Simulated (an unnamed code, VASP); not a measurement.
# V: VASP beside the unnamed code

Aim: how closely do two programs agree when they are given the same cell, functional and k mesh?

Calculated with the unnamed code; plane waves, with VASP 6.6.1 beside it; single point at LDA.

## (1) Starting point

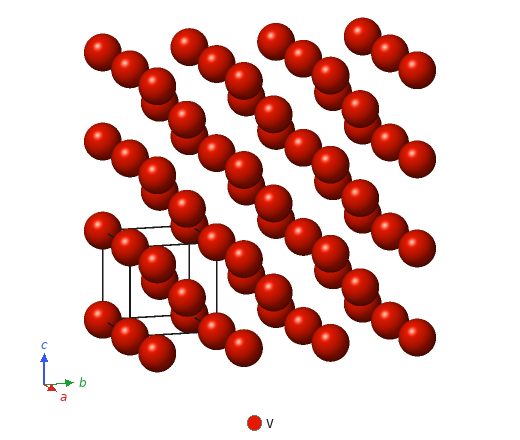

The starting structure, seen slightly off an axis (vanadium red). 2×3×3 cells are drawn. This picture shows the conventional cell, with its axes. Some periodic images of atoms are drawn too.

As a file:

```cif
data_structure
_symmetry_space_group_name_H-M 'Im-3m'
_symmetry_Int_Tables_number 229
_cell_length_a 3.0287
_cell_length_b 3.0287
_cell_length_c 3.0287
_cell_angle_alpha 90.000
_cell_angle_beta 90.000
_cell_angle_gamma 90.000
_cell_volume 27.78
loop_
_atom_site_label
_atom_site_type_symbol
_atom_site_symmetry_multiplicity
_atom_site_Wyckoff_symbol
_atom_site_fract_x
_atom_site_fract_y
_atom_site_fract_z
_atom_site_occupancy
V1 V 2 a 0.00000 0.00000 0.00000 1
```

## (2) the unnamed code: single point, LDA

The unnamed code runs on its default PAW (the set named soft_2) files.

A single point gives forces, pressure and levels at one fixed geometry, so differences don't come from the geometry; what else differs is listed under the comparison.

input.yaml

```yaml
crystal:
  lattice:
    - [-1.51435, 1.51435, 1.51435]
    - [1.51435, -1.51435, 1.51435]
    - [1.51435, 1.51435, -1.51435]
  atoms:
    - { symbol: V, position: [0.0, 0.0, 0.0], spin: 2.0 }
hamiltonian:
  xc: lda
  pseudopotentials: { kind: paw }
magnetization:
  spin_polarized: true
kpoints:
  mp_grid: { grid: [12, 12, 12] }
scf:
  occupations: { method: fermi_dirac, width: 0.05 }
  n_extra_bands: 7
output:
  forces: true
  stress: true
  eigenvalues: true
```

On the command line:

```console
$ dft run input.yaml --threads 2 --pin off --max-ram 4608MiB --backend cpu --events-out ev --progress --plain --runs-dir out
```

Numbers of over 12 decimals in the logs are rounded to 6 here.

What it wrote:

```text
scf.n_extra_bands = 7 over 7 filled bands (N_el = 13.0): the run solves 14 bands
Engine: dft, aarch64-unknown-linux-gnu
Pseudopotentials: kind: paw
Pseudopotential: V, paw, valence charge 13, recommended cutoff 420 eV (normal), V.paw
Functional definition: SPW92
  exchange = slater_x
  correlation = pw_c
Crystal: 1 atoms, lattice volume = 13.891 Å³
Basis set: ecut = 420 eV, 249 PW (Γ)
Bands: 14, of which v1, the nominal top of the filled ones, is band 7 counted from 1 (6 counted from 0)
Symmetry: 48 space group operations
Space group: Im-3m (ITA 229), of the structure as read, at distance tolerance 2.4e-5 Å
Magnetic group: BNS 229.140 (UNI 1642), of the structure as read, at distance tolerance 2.4e-5 Å
k-points: 72 of 1728
Non-local potential: V, projectors of the file, l = 0: 3, l = 1: 2, l = 2: 3, l = 3: 1
PAW form: soft (Blöchl's): semilocal exchange-correlation on the pseudo side does not see the compensation charge
PAW frozen core: V, regenerated for the run's functional, and the local potential with it (the file was generated under x = pbe(κ = 0.804, μ = 0.219515), c = pbe(β = 0.066725))
PAW one-centre angular grid: V, 590 points (default); XC on 64 Gauss nodes
Initial density: superposition of atomic densities (chi_scale 0.1, normalization cell)
Starting moments: Σ|m| = 2 μB on 1 of 1 site
Initial wavefunctions: pseudopotential atomic-orbital guess
Functional: x = slater, c = lda
SCF iter   1: F=—  HF=-2861.683290 eV  |F-HF|=—  |Δ(HF+E_count)|=         —  Δρ=1.89e-1 (↑1.89e-1 ↓8.40e-2)  dr2=1.92e0  dr2_m=2.23e0  M=0.303 μB ∫|m|=0.303 μB  β_m=0.30  ethr=3.10e-3  ⟨swp⟩=4.4  Hψ=9051  notcnv=0
Mixer restart at iter 1: flushing history
preconditioner: auto → none  [metal: Δε(μ)=0.039 eV  Ē_g=12.253 eV  σ=0.050 eV  W_gap=0.19  n_scr=0 (ndim 8)  ℏωp=22.3 eV  f_vac=0.000  D(μ)=1.36/eV (n_scr^D=18)]
SCF iter   2: F=—  HF=-2860.285327 eV  |F-HF|=—  |Δ(HF+E_count)|=    1.40e0  Δρ=9.55e-2 (↑9.55e-2 ↓8.24e-2)  dr2=6.54e-2  dr2_m=9.94e-1  M=0.342 μB ∫|m|=0.342 μB  β_m=0.44  ethr=3.10e-3  ⟨swp⟩=3.0  Hψ=4922  notcnv=0  defer=245
SCF iter   3: F=—  HF=-2860.281008 eV  |F-HF|=—  |Δ(HF+E_count)|=   4.32e-3  Δρ=3.82e-2 (↑3.61e-2 ↓3.82e-2)  dr2=1.34e-3  dr2_m=1.75e-1  M=0.298 μB ∫|m|=0.298 μB  β_m=0.58  ethr=5.03e-4  ⟨swp⟩=2.0  Hψ=2886  notcnv=0  defer=245
SCF iter   4: F=—  HF=-2860.372279 eV  |F-HF|=—  |Δ(HF+E_count)|=   9.13e-2  Δρ=8.01e-3 (↑6.29e-3 ↓8.01e-3)  dr2=3.24e-3  dr2_m=5.77e-3  M=0.151 μB ∫|m|=0.151 μB  β_m=0.79  ethr=1.03e-5  ⟨swp⟩=2.0  Hψ=3774  notcnv=0  defer=245
SCF iter   5: F=—  HF=-2860.374427 eV  |F-HF|=—  |Δ(HF+E_count)|=   2.15e-3  Δρ=2.66e-3 (↑1.34e-3 ↓2.66e-3)  dr2=1.74e-3  dr2_m=1.32e-4  M=0.010 μB ∫|m|=0.010 μB  β_m=0.87  ethr=1.03e-5  ⟨swp⟩=2.2  Hψ=3706  notcnv=0  defer=245
SCF iter   6: F=—  HF=-2860.377036 eV  |F-HF|=—  |Δ(HF+E_count)|=   2.61e-3  Δρ=1.26e-3 (↑1.26e-3 ↓6.21e-4)  dr2=3.43e-4  dr2_m=3.81e-5  M=0.022 μB ∫|m|=0.022 μB  β_m=0.94  ethr=1.03e-5  ⟨swp⟩=2.4  Hψ=2777  notcnv=0  defer=244
SCF iter   7: F=—  HF=-2860.377167 eV  |F-HF|=—  |Δ(HF+E_count)|=   1.30e-4  Δρ=6.55e-4 (↑6.55e-4 ↓5.74e-4)  dr2=1.32e-6  dr2_m=4.79e-5  M=0.013 μB ∫|m|=0.013 μB  β_m=0.91  ethr=2.64e-6  ⟨swp⟩=2.4  Hψ=2662  notcnv=0  defer=244
SCF iter   8: F=—  HF=-2860.377167 eV  |F-HF|=—  |Δ(HF+E_count)|=   4.09e-7  Δρ=2.30e-4 (↑2.30e-4 ↓1.47e-4)  dr2=1.32e-6  dr2_m=4.40e-6  M=0.004 μB ∫|m|=0.004 μB  β_m=0.96  ethr=1.01e-8  ⟨swp⟩=2.7  Hψ=3021  notcnv=0  defer=244
SCF iter   9: F=—  HF=-2860.377167 eV  |F-HF|=—  |Δ(HF+E_count)|=   1.89e-7  Δρ=4.73e-5 (↑4.73e-5 ↓1.82e-5)  dr2=2.04e-7  dr2_m=1.13e-7  M=0.001 μB ∫|m|=0.001 μB  β_m=0.98  ethr=1.01e-8  ⟨swp⟩=1.6  Hψ=2298  notcnv=0  defer=244
SCF iter  10: F=—  HF=-2860.377167 eV  |F-HF|=—  |Δ(HF+E_count)|=   3.58e-8  Δρ=5.56e-6 (↑5.56e-6 ↓2.27e-6)  dr2=2.32e-9  dr2_m=1.71e-9  M=0.000 μB ∫|m|=0.000 μB  β_m=0.99  ethr=1.57e-9  ⟨swp⟩=2.1  Hψ=2501  notcnv=0  defer=244
SCF iter  11: F=—  HF=-2860.377167 eV  |F-HF|=—  |Δ(HF+E_count)|=  1.10e-10  Δρ=9.50e-8 (↑5.82e-8 ↓9.50e-8)  dr2=5.33e-13  dr2_m=6.12e-13  M=-0.000 μB ∫|m|=0.000 μB  β_m=0.99  ethr=1.79e-11  ⟨swp⟩=2.3  Hψ=2633  notcnv=0  defer=244
SCF iter  12: F=-2860.377167 eV  HF=-2860.377167 eV  |F-HF|=0.00e0  |Δ(HF+E_count)|=  9.09e-13  Δρ=1.84e-8 (↑1.84e-8 ↓1.35e-8)  dr2=1.03e-14  dr2_m=3.07e-14  M=-0.000 μB ∫|m|=0.000 μB  ethr=1.00e-12  ⟨swp⟩=4.7  Hψ=6963  notcnv=0
SCF 1 converged in 12 iterations: F = -2860.377167 eV  dr2 = 1.03e-14
  greatest PAW one-centre occupation: 1.000 electrons in one spin orbital (limit 2), on the V atom at site 0 (counted from 0), in its partial waves of l = 0
WARN: the starting moments were not kept: the SCF closed with an absolute magnetisation of 1.3e-6 μB, where they sum to 2 μB in size (1 site). That is at most 0.1 of that sum. Measured as dr2_m measures the in/out step, that magnetisation stands 8.2e-13 eV from none, at or under the dr2_threshold of 1.0e-7 eV: it is no larger than a step whose dr2_m would equal this threshold. The system may hold no moment; this SCF  [...]
SCF converged after 12 iterations
Magnetization: -0.0000 μB (6.5000 up, 6.5000 down)
Absolute magnetization: 0.0000 μB (∫|ρ↑−ρ↓|, with the PAW one-centre terms)
Spin contamination: 0.0000 ħ² per cell (⟨S²⟩ above its minimum at these occupations)
Per-site moments (μB) at R_I (Å): [(-1.0180658410126103e-6, 1.081959)]
Free energy (F): -2860.377167 eV
Harris-Foulkes:  -2860.377167 eV  (|F-HF|=0.00e0)
Internal energy: -2860.358556 eV  (E = F + TS)
E sigma→0 (E₀):  -2860.367862 eV
Entropy (-TS):   -0.018611 eV (-18.611 meV/atom)
Fermi energy:    15.607359 eV
--- Per-component energies (eV) ---
  E_band       = -153.448202
  E_kinetic    = 335.279119
  E_local      = -920.176632  (includes V_loc(G=0)·N_el)
  E_nonlocal   = -40.918574
  E_hartree    = 417.508402
  E_xc         = -129.012760
  E_vxc        = -164.456957  (∫ρ·V_xc dr)
  E_paw        = -1061.334697  (= ΣΔE_a)
  E_vpaw       = -198.192198  (= ΣTr[D̂ρ^β])
  E_aug_tail   = 0.000240  (compensation charges beyond the density's cutoff)
  E_ewald      = -1462.049804
  E_core_change = 0.346150  (= ΣΔE_core)
  E_smearing   = -0.018611  (= −TS)
  E_closure    = 0.000000  (closes the sum)
  Σ components = -2860.377167   (vs F -2860.377167, Δ=0.00e0)
--- Forces (eV/Å), atoms counted from 1 ---
  atom   1  V      0.00000000     0.00000000    -0.00000000
  max |Σ_I F_I| component: 9.04e-32 eV/Å
--- Stress (GPa, compression-positive) ---
      -17.778060       0.000000       0.000000
       -0.000000     -17.778060      -0.000000
        0.000000      -0.000000     -17.778060
  P = ⅓ Tr σ = -17.7781 GPa (-177.781 kbar)
--- Band table (eV; the first three rows and the last of 144) ---
  k-point 0 ↑: bands = [... 3 lower, -21.1564, 9.1538, 16.0004, 16.0004, 16.0004, 17.9203, 17.9203, 35.9892, ... 3 higher]
  k-point 1 ↑: bands = [... 3 lower, -21.1568, 9.4252, 15.8879, 15.9742, 16.1934, 17.7976, 17.9280, 35.4264, ... 3 higher]
  k-point 2 ↑: bands = [... 3 lower, -21.1578, 10.1878, 15.5924, 15.8305, 16.7452, 17.6075, 17.9600, 33.8060, ... 3 higher]
  k-point 71 ↓: bands = [... 3 lower, -21.7327, 12.7404, 12.7404, 19.2101, 19.2101, 19.2101, 25.5418, 25.5418, ... 3 higher]
```

It took 1.7 s on 2 threads of Arm Neoverse V2, shared host; peak memory 0.28 GiB; 2.3 s of CPU time.

The run ends at a pressure of -17.78 GPa.

## (3) VASP: single point, LDA

The same cell, functional (in two slightly different forms), mesh and smearing now go to VASP, with its own data sets and cutoff.

Lines of VASP's logs that name or quote its potential files are left out.

INCAR

```
SYSTEM = V
PREC = Accurate
ENCUT = 400
EDIFF = 1E-06
NELM = 100
ISMEAR = -1
SIGMA = 0.05
LREAL = .FALSE.
ALGO = Normal
GGA = CA
NBANDS = 9
ISPIN = 2
MAGMOM = 2
LMAXMIX = 4
LORBIT = 11
LWAVE = .FALSE.
LCHARG = .FALSE.
KPAR = 2
ISIF = 2
```

POSCAR

```
V
1.0
   -1.5143500000      1.5143500000      1.5143500000
    1.5143500000     -1.5143500000      1.5143500000
    1.5143500000      1.5143500000     -1.5143500000
V
1
Direct
    0.0000000000      0.0000000000      0.0000000000
```

KPOINTS

```
Automatic mesh
0
Gamma
12 12 12
0 0 0
```

The projector-augmented-wave data sets are V (PBE family, release 64).

On the command line:

```console
$ mpirun -np 2 vasp_std
```

What it wrote:

```text
[banner, memory and clock lines left out]
running    2 mpi-ranks, on    1 nodes
 distrk:  each k-point on    1 cores,    2 groups
 distr:  one band on    1 cores,    1 groups

 POSCAR found type information on POSCAR V
 POSCAR found :  1 types and       1 ions
|                                                                             |
|               ----> ADVICE to this user running VASP <----                  |
|                                                                             |
|     You enforced a specific xc type in the INCAR file but a different       |
|     [... a line on the potential file left out ...]
|     I HOPE YOU KNOW WHAT YOU ARE DOING!                                     |
|                                                                             |

 LDA part: xc-table for (Slater(with rela. corr.)+CA(PZ))
 , standard interpolation
 POSCAR, INCAR and KPOINTS ok, starting setup
 FFT: planning ... GRIDC
 FFT: planning ... GRID_SOFT
 FFT: planning ... GRID
 WAVECAR not read
 entering main loop
       N       E                     dE             d eps       ncg     rms          rms(c)
DAV:   1    -0.924425365431E+00   -0.92443E+00   -0.18186E+03  2728   0.457E+02
DAV:   2    -0.108626783975E+02   -0.99383E+01   -0.91930E+01  2677   0.587E+01
DAV:   3    -0.110133364318E+02   -0.15066E+00   -0.14936E+00  2808   0.964E+00
DAV:   4    -0.110140390353E+02   -0.70260E-03   -0.70254E-03  2884   0.607E-01
DAV:   5    -0.110140442943E+02   -0.52590E-05   -0.52584E-05  2816   0.473E-02    0.128E+01
DAV:   6    -0.993590042946E+01    0.10781E+01   -0.45086E+00  2784   0.287E+01    0.229E+00
DAV:   7    -0.987817763184E+01    0.57723E-01   -0.24608E-01  3344   0.542E+00    0.173E+00
DAV:   8    -0.987271518508E+01    0.54624E-02   -0.93054E-03  2874   0.967E-01    0.867E-01
DAV:   9    -0.986820270470E+01    0.45125E-02   -0.17538E-03  2713   0.479E-01    0.190E-01
DAV:  10    -0.986808379007E+01    0.11891E-03   -0.64569E-04  3177   0.157E-01    0.339E-02
DAV:  11    -0.986810784234E+01   -0.24052E-04   -0.24709E-05  3001   0.387E-02    0.222E-02
DAV:  12    -0.986811402073E+01   -0.61784E-05   -0.24963E-06  2647   0.168E-02    0.806E-03
DAV:  13    -0.986811410893E+01   -0.88197E-07   -0.44871E-07  1310   0.750E-03
   1 F= -.98681141E+01 E0= -.98585926E+01  d E =-.190430E-01  mag=     0.0019
```

From OUTCAR (step 3):

```text
ion  position               nearest neighbor table
   1  0.000  0.000  0.000-

  LATTYP: Found a body centered cubic cell.
 ALAT       =     3.0287000000

 Subroutine GETGRP returns: Found 48 space group operations
 (whereof 48 operations were pure point group operations)

The static configuration has the point symmetry O_h .

 Found     72 irreducible k-points:

   k-points           NKPTS =     72   k-points in BZ     NKDIM =     72   number of bands    NBANDS=      9

   dimension x,y,z NGX =    18 NGY =   18 NGZ =   18
   dimension x,y,z NGXF=    36 NGYF=   36 NGZF=   36

   ENCUT  =  400.0 eV  29.40 Ry    5.42 a.u.   4.28  4.28  4.28*2*pi/ulx,y,z

   NELECT =       5.0000    total number of electrons

 k-points in reciprocal lattice and weights: Automatic mesh
   0.00000000  0.00000000  0.00000000       0.001
   0.08333333  0.00000000  0.00000000       0.007
   0.16666667  0.00000000  0.00000000       0.007
   0.25000000  0.00000000  0.00000000       0.007
   0.33333333  0.00000000  0.00000000       0.007
   0.41666667  0.00000000  0.00000000       0.007
   0.50000000  0.00000000  0.00000000       0.003
   0.08333333  0.08333333  0.00000000       0.014
   0.16666667  0.08333333 -0.00000000       0.028
[...]
0.50000000  0.50000000  0.41666667       0.007
   0.50000000  0.50000000  0.50000000       0.001

 average (electrostatic) potential at core
       1 -39.2243

 E-fermi :   5.5505

 spin component 1
 k-point     1 :       0.0000    0.0000    0.0000
  band No.  band energies     occupation
      1      -0.8580      1.00000
      2       5.9237      0.00057
      3       5.9237      0.00057
      4       5.9237      0.00057
      5       7.8249      0.00000
      6       7.8249      0.00000
    ...

 k-point     2 :       0.0833    0.0000    0.0000
  band No.  band energies     occupation
      1      -0.5872      1.00000
      2       5.8128      0.00524
      3       5.8988      0.00094
      4       6.1160      0.00001
      5       7.7050      0.00000
      6       7.8333      0.00000
    ...

 k-point     3 :       0.1667    0.0000    0.0000
  band No.  band energies     occupation
      1       0.1745      1.00000
      2       5.5209      0.64376
      3       5.7604      0.01480
      4       6.6648      0.00000
      5       7.5181      0.00000
      6       7.8656      0.00000
      7      23.9717      0.00000
    ...

 k-point     4 :       0.2500    0.0000    0.0000
  band No.  band energies     occupation
      1       1.2373      1.00000
      2       5.1454      0.99970
      3       5.5363      0.57063
      4       7.4821      0.00000
      5       7.5221      0.00000
      6       7.9329      0.00000
      7      21.4144      0.00000
      8      24.2586      0.00000
    ...

 k-point     5 :       0.3333    0.0000    0.0000
  band No.  band energies     occupation
      1       2.1464      1.00000
      2       4.7931      1.00000
      3       5.7034      0.04491
      4       7.6800      0.00000
      5       8.0292      0.00000
      6       8.4031      0.00000
      7      18.6743      0.00000
    ...

 k-point     6 :       0.4167    0.0000    0.0000
  band No.  band energies     occupation
      1       2.4716      1.00000
      2       4.5481      1.00000
      3       6.5822      0.00000
      4       7.8203      0.00000
      5       8.1201      0.00000
      6       9.1697      0.00000
      7      16.3547      0.00000
    ...

  Total       -1.6749267     -1.6749267     -1.6749267     -0.0000000     -0.0000000      0.0000000
  in kB     -193.1824242   -193.1824242   -193.1824242     -0.0000000     -0.0000000      0.0000000
  external PRESSURE =    -193.1824242 kB  Pullay stress =       0.0000000 kB

  energy-cutoff  :      400.00
  volume of cell :       13.89
      direct lattice vectors                 reciprocal lattice vectors
    -1.514350000  1.514350000  1.514350000     0.000000000  0.330174662  0.330174662
     1.514350000 -1.514350000  1.514350000     0.330174662  0.000000000  0.330174662
     1.514350000  1.514350000 -1.514350000     0.330174662  0.330174662  0.000000000

 POSITION                                       TOTAL-FORCE (eV/Angst)
 -----------------------------------------------------------------------------------
      0.00000      0.00000      0.00000         0.000000     -0.000000      0.000000
 -----------------------------------------------------------------------------------
    total drift:                                0.000000     -0.000000      0.000000

  FREE ENERGIE OF THE ION-ELECTRON SYSTEM (eV)
  ---------------------------------------------------
  free  energy   TOTEN  =        -9.8681141089 eV

  energy  without entropy=       -9.8490710626  energy(sigma->0) =       -9.85859259

 total charge
# of ion       s       p       d       tot
------------------------------------------
    1        0.561   0.613   3.522   4.696

 magnetization (x)
# of ion       s       p       d       tot
------------------------------------------
    1        0.000   0.000   0.002   0.002

[... 6 further parts left out ...]
```

The run ends at a pressure of -19.32 GPa.

## (4) Side by side

Known differences besides the PAW data sets themselves: the two LDA forms differ slightly; the data sets hold 13 valence electrons in the unnamed code (default PAW (the set named soft_2) files) and 5 in VASP; the cutoff is 420 eV in the unnamed code and 400 eV in VASP; the unnamed code makes its cores anew for this functional, VASP keeps those of its PBE data sets. Total energies have different zeros and are not compared.

Both answers:

| quantity | unnamed code | VASP | difference |
| --- | --- | --- | --- |
| pressure (GPa) | -17.78 | -19.32 | +1.54 |

The unnamed code's pressure holds a Pulay correction of 0.07 GPa; VASP's holds none.

## (5) Further runs

The difference is large enough to ask for its cause, so further runs change the set-up of one program at a time, as the table lists.

```csv
run,difference in pressure (GPa)
as above,1.5
"cores kept as stored, as VASP does, whose cores stay as stored",1.6
The unnamed code's larger PAW set (cutoff 930 eV),1.6
norm-conserving potentials (cutoff 1143 eV),1.6
```

Wall times of the further runs, in the table's order: the unnamed code 1.2 s, the unnamed code 2.3 s and the unnamed code 4.3 s, on 2 threads of Arm Neoverse V2, shared host.

## (6) Summary of results

| Item | Value |
| --- | --- |
| difference in pressure (single point, LDA) | 1.5 GPa |

In words: The difference in pressure is 1.5 GPa (single point, LDA), beyond the 1 GPa picked in this series as the mark of a large difference. For single point, LDA: no further run halves the difference in pressure; only the unnamed code's side was varied, and the unnamed code's runs with other potentials lie closer to each other than to VASP, which for this quantity points to VASP's side; this was not tested here. Differences of this kind measure data sets and numerical settings, not the functional's error against experiment.

[Lines on the potential files, build, host, timing and source positions are cut from VASP's logs without a mark.]

[Logs are printed without paths, hosts, clocks, repeated set-up lines and the standing remarks that a program may print on its own settings, such as how far it seeks lower states.]

[Hosts, paths, dates, database ids (printed as entryN), source tags and the programs' standing remarks are cut or masked in the printed files.]
